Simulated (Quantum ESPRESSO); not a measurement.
# CaO (Lime): phonons by linear response, part 2 of 3

How does CaO (Lime) vibrate, and is this structure a minimum?

Quantum ESPRESSO 7.5; DFT LDA, scalar-relativistic, plane waves, PseudoDojo norm-conserving pseudopotentials.

So far. Step 2 (A probe with smearing): A gap of 3.5 eV opens on this mesh, so the crystal is taken as an insulator; the start stands at -7.6 GPa. Step 4 (Self-consistent run for the response): The cell stands at -0.028 GPa, close enough for phonons. The relaxed cell has a = 4.704 Å (conventional setting).

**5. Linear response on the mesh**

Linear response treats each wavevector in the unit cell, with no supercell; the 4×4×4 mesh fixes the range of the force constants to be had.

The input, ph.in:

```
phonons
 &inputph
    prefix='x',
    outdir='./tmp',
    fildyn='x.dyn',
    tr2_ph=1.0d-18,
    epsil=.true.,
    ldisp=.true.,
    nq1=4,
    nq2=4,
    nq3=4,
 /
```

Run with:

```sh
> OMP_NUM_THREADS=1 mpirun -n 4 ph.x -nk 4 -in ph.in > ph.out
```

Numbers of over 12 decimals in the logs are rounded to 6 here.

Log:

```text
[banners, grids, parts of the stress and lines that vanish by symmetry left out]
[banner, memory and clock lines left out]
Program PHONON v.7.5

[...]
Exchange-correlation= PW
                           (   1   4   0   0   0   0   0)
[...]
(   8 q-points):
[...]
kinetic-energy cut-off    =      84.0000  Ry
     charge density cut-off    =     336.0000  Ry
     convergence threshold     =      1.0E-18
[...]
Exchange-correlation= PW
                           (   1   4   0   0   0   0   0)
[...]
q = (   0.0000000   0.0000000   0.0000000 )
     49 Sym.Ops. (with q -> -q+G )
     G cutoff =  672.5658  (  18197 G-vectors)     FFT grid: ( 40, 40, 40)
     number of k points=    29
[...]
Mode symmetry, O_h (m-3m)  point group:
[...]
Dielectric constant
[...]
End of electric fields calculation
          Dielectric constant in cartesian axis
          (       3.869319635      -0.000000000       0.000000000 )
          (       0.000000000       3.869319635       0.000000000 )
          (       0.000000000      -0.000000000       3.869319635 )
          Effective charges (d Force / dE) in cartesian axis without acoustic sum rule applied (asr)
           atom    1  Ca    Mean Z*:        2.37862
      Ex  (        2.37862       -0.00000        0.00000 )
      Ey  (       -0.00000        2.37862       -0.00000 )
      Ez  (       -0.00000       -0.00000        2.37862 )
           atom    2  O     Mean Z*:       -2.37852
      Ex  (       -2.37852       -0.00000       -0.00000 )
      Ey  (       -0.00000       -2.37852       -0.00000 )
      Ez  (       -0.00000        0.00000       -2.37852 )
          Effective charges Sum: Mean:        0.00009
[...]
Effective charges (d Force / dE) in cartesian axis with asr applied:
           atom    1  Ca    Mean Z*:        2.37857
[...]
atom    2  O     Mean Z*:       -2.37857
[...]
Representation #   1 modes #   1   2   3
[...]
End of self-consistent calculation
     Convergence has been achieved
     Representation #   2 modes #   4   5   6
[...]
End of self-consistent calculation
     Convergence has been achieved
[...]
Dielectric constant in cartesian axis
          (       3.869319635      -0.000000000       0.000000000 )
          (       0.000000000       3.869319635       0.000000000 )
          (       0.000000000      -0.000000000       3.869319635 )
          Effective charges (d Force / dE) in cartesian axis without acoustic sum rule applied (asr)
           atom    1  Ca    Mean Z*:        2.37862
      Ex  (        2.37862       -0.00000        0.00000 )
      Ey  (       -0.00000        2.37862       -0.00000 )
      Ez  (       -0.00000       -0.00000        2.37862 )
           atom    2  O     Mean Z*:       -2.37852
      Ex  (       -2.37852       -0.00000       -0.00000 )
      Ey  (       -0.00000       -2.37852       -0.00000 )
      Ez  (       -0.00000        0.00000       -2.37852 )
          Effective charges Sum: Mean:        0.00009
[...]
Effective charges (d Force / dE) in cartesian axis with asr applied:
           atom    1  Ca    Mean Z*:        2.37857
[...]
atom    2  O     Mean Z*:       -2.37857
[...]
Effective charges (d P / du) in cartesian axis
[...]
q = (    0.000000000   0.000000000   0.000000000 )
[...]
freq (    1) =       0.046107 [THz] =       1.537971 [cm-1]
     freq (    2) =       0.046107 [THz] =       1.537971 [cm-1]
     freq (    3) =       0.046107 [THz] =       1.537971 [cm-1]
     freq (    4) =       8.721570 [THz] =     290.920245 [cm-1]
     freq (    5) =       8.721570 [THz] =     290.920245 [cm-1]
     freq (    6) =       8.721570 [THz] =     290.920245 [cm-1]
[...]
Mode symmetry, O_h (m-3m)  point group:
     freq (   1-   3) =          1.5  [cm-1]   --> T_1u G_15  G_4- I
     freq (   4-   6) =        290.9  [cm-1]   --> T_1u G_15  G_4- I
[...]
Mode symmetry, C_3v (3m)   point group:
[...]
Representation #   1 mode #   1
[...]
End of self-consistent calculation
     Convergence has been achieved
     Representation #   2 mode #   2
[...]
End of self-consistent calculation
     Convergence has been achieved
     Representation #   3 modes #   3   4
[...]
Convergence has been achieved
     Representation #   4 modes #   5   6
[...]
Convergence has been achieved
[...]
q = (   -0.250000000   0.250000000  -0.250000000 )
[...]
freq (    1) =       4.108210 [THz] =     137.035127 [cm-1]
     freq (    2) =       4.108210 [THz] =     137.035127 [cm-1]
     freq (    3) =       7.150735 [THz] =     238.522832 [cm-1]
     freq (    4) =       9.268404 [THz] =     309.160672 [cm-1]
     freq (    5) =       9.268404 [THz] =     309.160672 [cm-1]
     freq (    6) =      16.380257 [THz] =     546.386546 [cm-1]
[...]
Mode symmetry, C_3v (3m)   point group:
     freq (   1-   2) =        137.0  [cm-1]   --> E    L_3
     freq (   3-   3) =        238.5  [cm-1]   --> A_1  L_1
     freq (   4-   5) =        309.2  [cm-1]   --> E    L_3
     freq (   6-   6) =        546.4  [cm-1]   --> A_1  L_1
[...]
Mode symmetry, D_3d (-3m)  point group:
[...]
Representation #   1 mode #   1
[...]
Convergence has been achieved
     Representation #   2 modes #   2   3
[...]
Convergence has been achieved
     Representation #   3 mode #   4
[...]
Convergence has been achieved
     Representation #   4 modes #   5   6
[...]
Convergence has been achieved
[...]
q = (    0.500000000  -0.500000000   0.500000000 )
[...]
freq (    1) =       5.686112 [THz] =     189.668292 [cm-1]
     freq (    2) =       5.686112 [THz] =     189.668292 [cm-1]
[...]
Mode symmetry, D_3d (-3m)  point group:
     freq (   1-   2) =        189.7  [cm-1]   --> E_u  L_3'
     freq (   3-   4) =        324.7  [cm-1]   --> E_g  L_3
     freq (   5-   5) =        383.9  [cm-1]   --> A_2u L_2'
     freq (   6-   6) =        487.4  [cm-1]   --> A_1g L_1
[...]
Mode symmetry, C_4v (4mm)  point group:
[...]
Convergence has been achieved
[...]
Convergence has been achieved
[...]
Convergence has been achieved
[...]
Convergence has been achieved
[...]
q = (    0.000000000   0.500000000   0.000000000 )
[...]
Mode symmetry, C_4v (4mm)  point group:
     freq (   1-   2) =        147.0  [cm-1]   --> E    G_5 D_5
     freq (   3-   3) =        248.1  [cm-1]   --> A_1  G_1 D_1
     freq (   4-   5) =        307.3  [cm-1]   --> E    G_5 D_5
     freq (   6-   6) =        499.1  [cm-1]   --> A_1  G_1 D_1
[...]
Mode symmetry, C_s (m)     point group:
[...]
q = (    0.750000000  -0.250000000   0.750000000 )
[...]
Mode symmetry, C_s (m)     point group:
     freq (   1-   1) =        200.1  [cm-1]   --> A''
     freq (   2-   2) =        236.6  [cm-1]   --> A'
     freq (   3-   3) =        318.4  [cm-1]   --> A''
     freq (   4-   4) =        320.3  [cm-1]   --> A'
     freq (   5-   5) =        342.4  [cm-1]   --> A'
     freq (   6-   6) =        439.7  [cm-1]   --> A'
[...]
Mode symmetry, C_2v (mm2)  point group:
[...]
q = (    0.500000000   0.000000000   0.500000000 )
[...]
Mode symmetry, C_2v (mm2)  point group:
     freq (   1-   1) =        187.2  [cm-1]   --> B_1  D_3  S_3
     freq (   2-   2) =        226.6  [cm-1]   --> B_2  D_4  S_4
     freq (   3-   3) =        307.7  [cm-1]   --> A_1  D_1  S_1
     freq (   4-   4) =        323.8  [cm-1]   --> B_1  D_3  S_3
     freq (   5-   5) =        332.5  [cm-1]   --> B_2  D_4  S_4
     freq (   6-   6) =        479.6  [cm-1]   --> A_1  D_1  S_1
[...]
Mode symmetry, D_4h(4/mmm) point group:
[...]
Convergence has been achieved
[...]
Convergence has been achieved
[...]
Convergence has been achieved
[...]
Convergence has been achieved
[...]
q = (    0.000000000  -1.000000000   0.000000000 )
[...]
freq (    5) =       9.431085 [THz] =     314.587149 [cm-1]
     freq (    6) =      11.796551 [THz] =     393.490593 [cm-1]
[...]
Mode symmetry, D_4h(4/mmm) point group:
     freq (   1-   2) =        205.3  [cm-1]   --> E_u  X_5' M_5'
     freq (   3-   3) =        312.0  [cm-1]   --> A_2u X_4' M_4'
     freq (   4-   5) =        314.6  [cm-1]   --> E_u  X_5' M_5'
     freq (   6-   6) =        393.5  [cm-1]   --> A_2u X_4' M_4'
[...]
Mode symmetry, D_2d (-42m) point group:
[...]
Representation #   1 mode #   1
[...]
Convergence has been achieved
     Representation #   2 mode #   2
[...]
Convergence has been achieved
     Representation #   3 modes #   3   4
[...]
End of self-consistent calculation
     Convergence has been achieved
     Representation #   4 modes #   5   6
[...]
End of self-consistent calculation
     Convergence has been achieved
[...]
q = (   -0.500000000  -1.000000000   0.000000000 )
[...]
freq (    1) =       7.533973 [THz] =     251.306299 [cm-1]
     freq (    2) =       8.277391 [THz] =     276.104052 [cm-1]
     freq (    3) =       8.277391 [THz] =     276.104052 [cm-1]
     freq (    4) =      10.590068 [THz] =     353.246651 [cm-1]
     freq (    5) =      10.590068 [THz] =     353.246651 [cm-1]
     freq (    6) =      11.188639 [THz] =     373.212835 [cm-1]
[...]
Mode symmetry, D_2d (-42m) point group:
     freq (   1-   1) =        251.3  [cm-1]   --> B_2  X_3  W_2
     freq (   2-   3) =        276.1  [cm-1]   --> E    X_5  W_3
     freq (   4-   5) =        353.2  [cm-1]   --> E    X_5  W_3
     freq (   6-   6) =        373.2  [cm-1]   --> A_1  X_1  W_1
```

Run time: 33 min. Hardware: 4 MPI ranks of Arm Neoverse V1, shared host.

This step gave:

- miss of the charge sum rule: 1.00e-4 e
- largest acoustic frequency at the zone centre before the sum rule: 1.54 cm⁻¹
- highest optical zone-centre mode (no LO-TO term): 290.9 cm⁻¹
- lowest optical zone-centre mode: 290.9 cm⁻¹
- mean high-frequency dielectric constant: 3.869
- largest Born charge in size (third of the trace): 2.379 e
- lowest mode on the q mesh (acoustic ones at the zone centre apart): 137.0 cm⁻¹

Frequencies (cm⁻¹) at each irreducible wavevector; negative means imaginary. Frequencies by wavevector:

```csv
q (fractions),star,mode 1,mode 2,mode 3,mode 4,mode 5,mode 6
0 0 0,1,1.54,1.54,1.54,290.9,290.9,290.9
0 0 0.25,8,137,137,238.5,309.2,309.2,546.4
0 0 -0.5,4,189.7,189.7,324.7,324.7,383.9,487.4
0 0.25 0.25,6,147,147,248.1,307.3,307.3,499.1
0 0.25 -0.5,24,200.1,236.6,318.4,320.4,342.4,439.7
0 0.25 -0.25,12,187.2,226.6,307.7,323.8,332.5,479.6
0 -0.5 -0.5,3,205.3,205.3,312,314.6,314.6,393.5
0.25 -0.5 -0.25,6,251.3,276.1,276.1,353.2,353.2,373.2
```

Born charge (rows field, columns displacement), before the sum rule (e), principal values of the symmetric part by kind of site:

```csv
atom,atoms with these values,low,middle,high,mean
Ca1,1,2.38,2.38,2.38,2.38
O2,1,-2.38,-2.38,-2.38,-2.38
```

In full for O2:

```
-2.38  0.00  0.00
 0.00 -2.38  0.00
 0.00  0.00 -2.38
```

High-frequency dielectric tensor:

```
3.87 0.00 0.00
0.00 3.87 0.00
0.00 0.00 3.87
```

The acoustic modes at Γ come out as far as 1.5 cm⁻¹ from zero, where they should vanish, a small numerical error; the Born charges miss their sum rule by 1.0e-4 e, which is good.

**6. Fourier transform to real space**

The dynamical matrices of the mesh are Fourier-transformed to force constants in real space, after the long-range dipole part is taken out.

The input, q2r.in:

```
 &input
    fildyn='x.dyn',
    zasr='simple',
    flfrc='x.fc',
 /
```

Run with:

```sh
> q2r.x < q2r.in > q2r.out
```

Log:

```text
[banners, grids, parts of the stress and lines that vanish by symmetry left out]
[banner, memory and clock lines left out]
Program Q2R v.7.5

  reading grid info from file x.dyn0

  reading force constants from file x.dyn1
 macroscopic fields = T
   3.86932   0.00000   0.00000
  -0.00000   3.86932  -0.00000
[...]
na=            1
[...]
na=            2
[...]
-0.00000  -2.37852  -0.00000
  -0.00000   0.00000  -2.37852
  alpha Ewald:    2.001684
  nqs=            1
 q=   0.00000000  0.00000000  0.00000000
  reading force constants from file x.dyn2
  alpha Ewald:    2.001684
  nqs=            8
 q=  -0.25000000  0.25000000 -0.25000000
[...]
reading force constants from file x.dyn7
  alpha Ewald:    2.001684
  nqs=            3
[...]
reading force constants from file x.dyn8
  alpha Ewald:    2.001684
  nqs=            6
[...]
q=  -1.00000000 -0.50000000  0.00000000
 q=   0.00000000 -0.50000000 -1.00000000

      q-space grid ok, #points =   64

      fft-check success (sum of imaginary terms < 10^-12)
```

Elapsed: 0.48 s, on 1 thread.

**7. Dispersion**

From the force constants any wavevector is cheap; points of the mesh come back as solved, but for the sum rule and, in polar crystals, the LO-TO term at Γ; the rest is interpolation.

The input, matdyn.in:

```
 &input
    asr='simple',
    flfrc='x.fc',
    flfrq='x.freq',
    flvec='x.modes',
    q_in_band_form=.true.,
    q_in_cryst_coord=.true.,
 /
8
  0.0000000   0.0000000   0.0000000  12  ! GAMMA
 -0.0000000   0.5000000   0.5000000  12  ! X
 -0.0000000   0.6250000   0.3750000   1  ! U
 -0.3750000   0.3750000  -0.0000000  12  ! K
  0.0000000   0.0000000   0.0000000  12  ! GAMMA
 -0.0000000   0.5000000  -0.0000000  12  ! L
 -0.2500000   0.5000000   0.2500000  12  ! W
 -0.0000000   0.5000000   0.5000000   1  ! X
```

Run with:

```sh
> matdyn.x -in matdyn.in > matdyn.out
```

Log:

```text
[banner, memory and clock lines left out]
Program MATDYN v.7.5

 mass for atomic type   1 not given; uses mass from file x.fc
 mass for atomic type   2 not given; uses mass from file x.fc
```

The job ended after 0.49 s (1 thread).

This step gave:

| Quantity | Value |
| --- | --- |
| lowest frequency on the path | 0 cm⁻¹ |

Matdyn.x, sum rule simple. The phonon branches at the labelled points (cm⁻¹):

```csv
point,branch 1,branch 2,branch 3,branch 4,branch 5,branch 6
Γ,0,0,0,291,291,571
X,205,205,312,315,315,394
U,211,282,294,319,371,388
jump to K,211,282,294,319,371,388
Γ,0,0,0,291,291,571
L,190,190,325,325,384,487
W,251,276,276,353,353,373
X,205,205,312,315,315,394
```

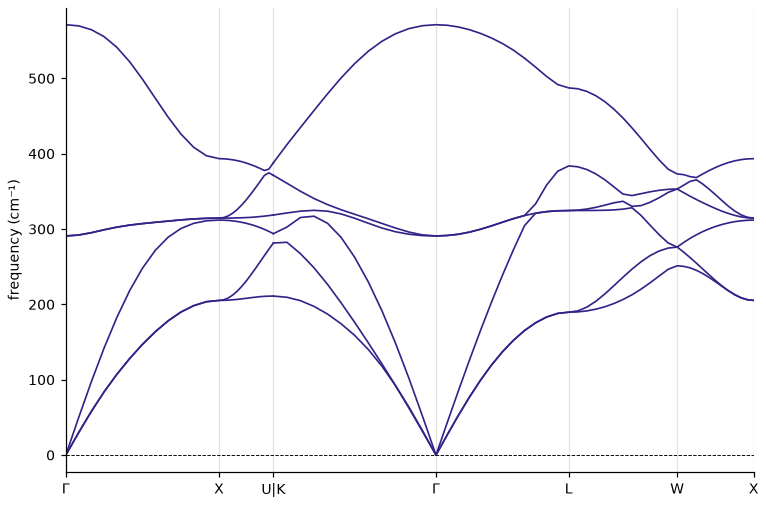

Phonon branches along the path.

All branches are real along the path.

**8. Sums over the zone**

Sums over the zone need many more wavevectors than were solved, so the interpolation is sampled on a dense mesh.

The input, matdyn.in:

```
 &input
    asr='simple',
    flfrc='x.fc',
    dos=.true.,
    fldos='x.dos',
    nk1=17,
    nk2=17,
    nk3=17,
    deltaE=1.0,
 /
```

Run with:

```sh
> matdyn.x -in matdyn.in > matdyn.out
```

Log:

```text
[banner, memory and clock lines left out]
Program MATDYN v.7.5

 mass for atomic type   1 not given; uses mass from file x.fc
 mass for atomic type   2 not given; uses mass from file x.fc
```

Elapsed: 7 s, on 1 thread.

Read from the output:

* share of modes beyond 3i cm⁻¹ on the dense interpolated mesh: 0
* zero-point energy per atom: 56.03 meV
* heat capacity at 300 K: 20.82 J/(mol atoms K)
* vibrational entropy at 300 K: 19.41 J/(mol atoms K)

The phonon density of states has structure finer than the step of the table below, so its rows give means over 50 cm⁻¹, whole bins alone (the curve runs from 0 to 570 cm⁻¹). Peaks (cm⁻¹: height): total 210.0: 0.0307, 324.0: 0.108; Ca 210.0: 0.0286, 306.0: 0.0306; O 324.0: 0.0943.

Tetrahedra. Table of phonon density of states by wavenumber; means over each step; values in 1/cm⁻¹/cell:

```csv
wavenumber (cm⁻¹),total,Ca,O
50,3.9e-4,2.9e-4,1.0e-4
100,0.00207,0.00160,4.7e-4
150,0.00716,0.00607,0.00110
200,0.0227,0.0211,0.00159
250,0.0112,0.0104,8.1e-4
300,0.0340,0.0135,0.0204
350,0.0225,0.00456,0.0179
400,0.00520,3.0e-4,0.00490
450,0.00675,5.4e-4,0.00621
500,0.00569,9.6e-4,0.00474
```

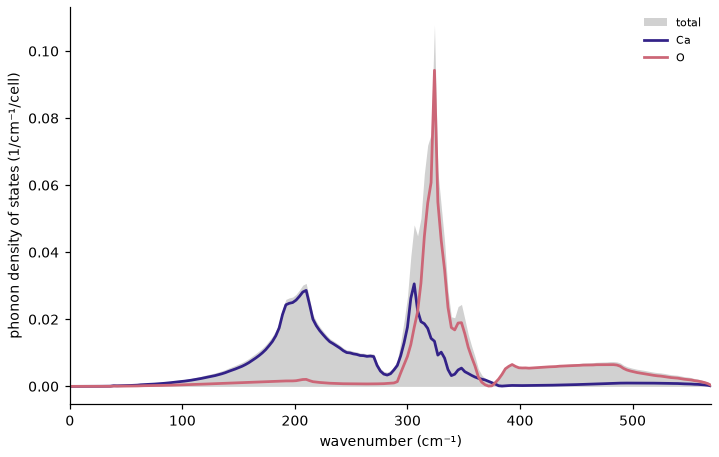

Phonon density of states against wavenumber.

Harmonic thermodynamic functions per atom, summed over the density of states scaled to three modes an atom; melting is ignored. Thermodynamic functions:

```csv
T (K),F_vib (meV/atom),S (J/mol-atom/K),C_V (J/mol-atom/K)
0,56.03,0,0
50,55.99,0.374,1.336
100,55.2,3.071,7.552
200,47.62,11.67,17.03
300,31.38,19.41,20.82
400,7.91,25.65,22.47
500,-21.41,30.77,23.31
600,-55.58,35.06,23.79
700,-93.88,38.76,24.09
800,-135.8,41.98,24.29
900,-180.8,44.85,24.42
1000,-228.6,47.43,24.52
```

At 300 K the heat capacity has reached 83 % of the Dulong-Petit value.

**9. Zone-centre analysis**

A rigid shift of the crystal must cost nothing, but grids and finite bases break this; the acoustic sum rule is imposed before the matrix is diagonalised again. With Born charges the intensities follow, and the static dielectric tensor.

The input, dynmat.in:

```
 &input
    fildyn='x.dyn1',
    asr='simple',
    fileig='dynmat.eig',
    lperm=.true.,
 /
```

Run with:

```sh
> dynmat.x -in dynmat.in > dynmat.out
```

Log:

```text
[banner, memory and clock lines left out]
Program DYNMAT v.7.5

     Reading Dynamical Matrix from file x.dyn1
     ...Force constants read
     ...epsilon and Z* read
     A direction for q was not specified:TO-LO splitting will be absent

     Polarizability (A^3 units)
     multiply by 0.511132 for Clausius-Mossotti correction
         5.942174    0.000000    0.000000
        -0.000000    5.942174   -0.000000
         0.000000    0.000000    5.942174

     IR activities are in (D/A)^2/amu units

# mode   [cm-1]    [THz]      IR
    1      0.00    0.0000    0.0000
    2      0.00    0.0000    0.0000
    3      0.00    0.0000    0.0000
    4    290.90    8.7211   11.4153
    5    290.90    8.7211   11.4153
    6    290.90    8.7211   11.4153

Electronic dielectric permittivity tensor (relative, adimensional)
         3.869320    0.000000    0.000000
        -0.000000    3.869320   -0.000000
         0.000000    0.000000    3.869320

 ... with zone-center polar mode contributions
        14.924415    0.000000    0.000000
         0.000000   14.924415    0.000000
         0.000000    0.000000   14.924415
```

The job ended after 0.46 s (1 thread).

Numbers from this step:

```yaml
mean_static_dielectric_constant: 14.92
```

Unit eigenvectors of the mass-weighted matrix after the sum rule; no LO-TO term. Modes at Γ, with each element's share of the kinetic energy:

```csv
mode,frequency (cm⁻¹),symmetry,Ca %,O %
1,0.0,acoustic,71,29
2,0.0,acoustic,71,29
3,0.0,acoustic,71,29
4,290.9,T1u,29,71
5,290.9,T1u,29,71
6,290.9,T1u,29,71
```

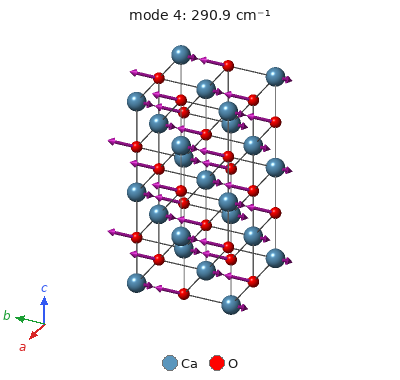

Displacement patterns of mode 4 at Γ; arrows are exaggerated. 1×1×2 conventional cells are drawn. Some periodic images of atoms are drawn too.

(Continued in part 3 of 3.)

[Host names and launcher messages were left out of these logs when they were recorded.]

[Logs are printed without paths, hosts, clocks, repeated set-up lines and the standing remarks that a program may print on its own settings, such as how far it seeks lower states.]

[Hosts, paths, dates, database ids (printed as entryN), source tags and the programs' standing remarks are cut or masked in the printed files.]
